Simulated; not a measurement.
# From response functions to U, by hand: GdPd3

Given the printed responses of GdPd3, obtain U by hand and check it against the program.

Main program and level: unnamed code; PBE, U by linear response; plane waves, collinear spin, no spin–orbit coupling.

The database entry behind the starting cell differs from later determinations by our own check (about 0.3 % short), so it need not match the best structure at ambient conditions.

## 1. The starting structure

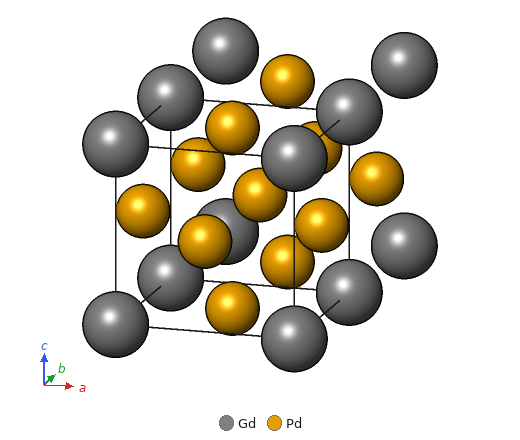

The starting structure, seen slightly off an axis (gadolinium grey, palladium orange). 1×2×1 cells are drawn. Some periodic images of atoms are drawn too.

## 2. The response run

File input.yaml:

```yaml
crystal:
  lattice:
    - [4.08, 0.0, 0.0]
    - [0.0, 4.08, 0.0]
    - [0.0, 0.0, 4.08]
  atoms:
    - { symbol: Gd, position: [0.0, 0.0, 0.0], spin: 7.7 }
    - { symbol: Pd, position: [0.0, 0.5, 0.5] }
    - { symbol: Pd, position: [0.5, 0.0, 0.5] }
    - { symbol: Pd, position: [0.5, 0.5, 0.0] }
magnetization:
  spin_polarized: true
kpoints:
  mp_grid: { grid: [8, 8, 8] }
hamiltonian:
  xc: pbe
  hubbard:
    sites: [{ species: Gd, l: f, u_eff: linear-response }]
    lr: { qmesh: [2, 2, 2] }
scf:
  occupations: { method: fermi_dirac, width: 0.1 }
output:
  eigenvalues: true
```

Run with:

```
> dft run input.yaml --threads 2 --pin off --max-ram 5120MiB --backend cpu --events-out ev --progress --plain --runs-dir out
```

Numbers of over 12 decimals in the logs are rounded to 6 here.

What it wrote:

```text
Gd: projections on atomic orbitals take those of the free atom [Kr 4d10] 4f7 5s2 5p6 5d1 6s2, of charge +0.00 (hamiltonian.pseudopotentials.projection_atoms); the dataset's partial waves leave at most 2.5e-4 of an orbital's norm unspanned inside its sphere
[...]
k-point 1 ↑: bands = [... 32 lower, 16.6282, 17.7772, 17.8845, 18.2835, 18.5472, 18.5472, 18.8430, 21.2927, ... 8 higher]
  k-point 2 ↑: bands = [... 32 lower, 16.8054, 17.5386, 17.8688, 17.8688, 17.8877, 18.0377, 18.8437, 19.7281, ... 8 higher]
  k-point 34 ↓: bands = [... 32 lower, 21.3600, 21.3600, 21.3600, 21.7675, 21.7675, 21.7675, 22.5582, 22.5582, ... 8 higher]
Occupation matrices written to <dir>
[key lines of the parts left out:]
SCF converged after 14 iterations
Magnetization: 7.0585 μB (39.5293 up, 32.4707 down)
Free energy (F): -30253.898063 eV
Fermi energy:    18.893139 eV
```

It took 2.9 min on 2 threads of Arm Neoverse V2, shared host; peak memory 1 GiB; 5.7 min of CPU time.

The cell holds one Gd shell, so at each wavevector the bare response χ₀ and the screened one χ are single numbers (electrons per eV of shift):

| q (fractions) | weight | χ₀ | χ |
| --- | --- | --- | --- |
| 0 0 0 | 0.125 | -0.07669 | -0.056 |
| 0 0 -0.5 | 0.375 | -0.07783 | -0.05607 |
| 0 -0.5 -0.5 | 0.375 | -0.07806 | -0.05629 |
| -0.5 -0.5 -0.5 | 0.125 | -0.07752 | -0.05607 |

## 3. U from the wavevectors

In the supercell that the mesh stands for, the matrices χ₀ and χ are diagonal in q. The on-site element of χ₀⁻¹ − χ⁻¹ is then the weighted mean of 1/χ₀(q) − 1/χ(q):

| q | 1/χ₀ | 1/χ | difference (eV) | × weight |
| --- | --- | --- | --- | --- |
| 0 0 0 | -13.040 | -17.857 | 4.818 | 0.602 |
| 0 0 -0.5 | -12.849 | -17.835 | 4.986 | 1.870 |
| 0 -0.5 -0.5 | -12.811 | -17.765 | 4.954 | 1.858 |
| -0.5 -0.5 -0.5 | -12.900 | -17.835 | 4.935 | 0.617 |

The sum is U = 4.95 eV.

## 4. A self-consistent U

input.yaml, the sections that differ from step 2:

```yaml
kpoints:
  mp_grid: { grid: [7, 7, 7] }
hamiltonian:
  xc: pbe
  hubbard:
    sites: [{ species: Gd, l: f, u_eff: self-consistent }]
    lr: { max_cycles: 12 }
# crystal, magnetization, scf, output: as in step 2
```

What it wrote:

```text
[...]
LR-U cycle 1: input U_eff = [0.000] eV
Crystal: 4 atoms, lattice volume = 67.917 Å³
Basis set: ecut = 420 eV, 1357 PW (Γ)
Bands: 48, of which v1, the nominal top of the filled ones, is band 36 counted from 1 (35 counted from 0)
Symmetry: 48 space group operations
[...]
k-points: 20 of 343
[...]
Starting moments: Σ|m| = 7.7 μB on 1 of 4 sites
[...]
k-point 1 ↑: bands = [... 32 lower, 16.6535, 17.7529, 17.8918, 18.2587, 18.4693, 18.4693, 18.8474, 21.0785, ... 8 higher]
  k-point 2 ↑: bands = [... 32 lower, 16.8625, 17.4600, 17.6616, 17.6616, 17.8318, 18.0077, 18.8483, 19.2851, ... 8 higher]
  k-point 19 ↓: bands = [... 32 lower, 20.8630, 21.2968, 21.2968, 21.8161, 21.8161, 22.1149, 22.1308, 22.1321, ... 8 higher]
Occupation matrices written to <dir>
[key lines of the parts left out:]
SCF converged after 16 iterations
Magnetization: 7.0723 μB (39.5362 up, 32.4638 down)
Free energy (F): -30253.923085 eV
Fermi energy:    18.994725 eV
```

The job ended after 73 s (2 threads; peak memory 0.5 GiB; 2.4 min of CPU time).

This run (PBE, one cell, self-consistent) fed each U back as the input of the next response:

| cycle | U in (eV) | U out (eV) |
| --- | --- | --- |
| 1 | 0 | 4.826 |
| 2 | 4.826 | 3.792 |
| 3 | 3.792 | 4.019 |
| last | ? | ? |

Take U out as linear in U in through cycles 2 and 3: the slope is (4.019 − 3.792) / (3.792 − 4.826) = -0.220, and the fixed point U = (3.792 − (-0.220) × 4.826) / (1 − (-0.220)) = 3.98 eV.

## 5. What came out

```
U by hand                          : 4.95 eV
the program's plain matrix element : 4.95 eV
the U that it reports              : 4.95 eV
fixed point from cycles 2 and 3    : 3.98 eV
U after 6 cycles                   : 3.98 eV
```

**Reading.** The hand sum gives 4.95 eV against the program's plain element of 4.95 eV. The point q = 0 alone, where all images are shifted together, would give 4.82 eV. Inverting the averaged responses instead, 1/⟨χ₀⟩ − 1/⟨χ⟩ = 4.95 eV, leaves out how a shift on one site moves its neighbours. The line through two cycles predicts 3.98 eV; the run ended at 3.98 eV after 6 cycles. A slope between −1 and 0 makes the cycles close in from both sides. That run uses one cell, so its U is not converged with the distance between images. U belongs to the state on which the response was measured and to the projectors (the default); the state printed in the log is the closing SCF at the computed U.

1 further run of the session is left out of this account and of its counts and ranges: runs hit by known faults of a program or its files, repeats, responses too ill-conditioned to give a U, cells squeezed past sense, harmless faults, or fits whose shells could not be counted again from the structure.

[Logs and program files are shortened in this print: banners, set-up blocks, solver, clock and traceback lines can be left out without a mark of their own.]

[Logs are printed without paths, hosts, clocks, repeated set-up lines and the standing remarks that a program may print on its own settings, such as how far it seeks lower states.]

[Hosts, paths, dates, database ids (printed as entryN), source tags and the programs' standing remarks are cut or masked in the printed files.]

[Where a cell is said to come from a database of computed structures, the database is the Materials Project.]
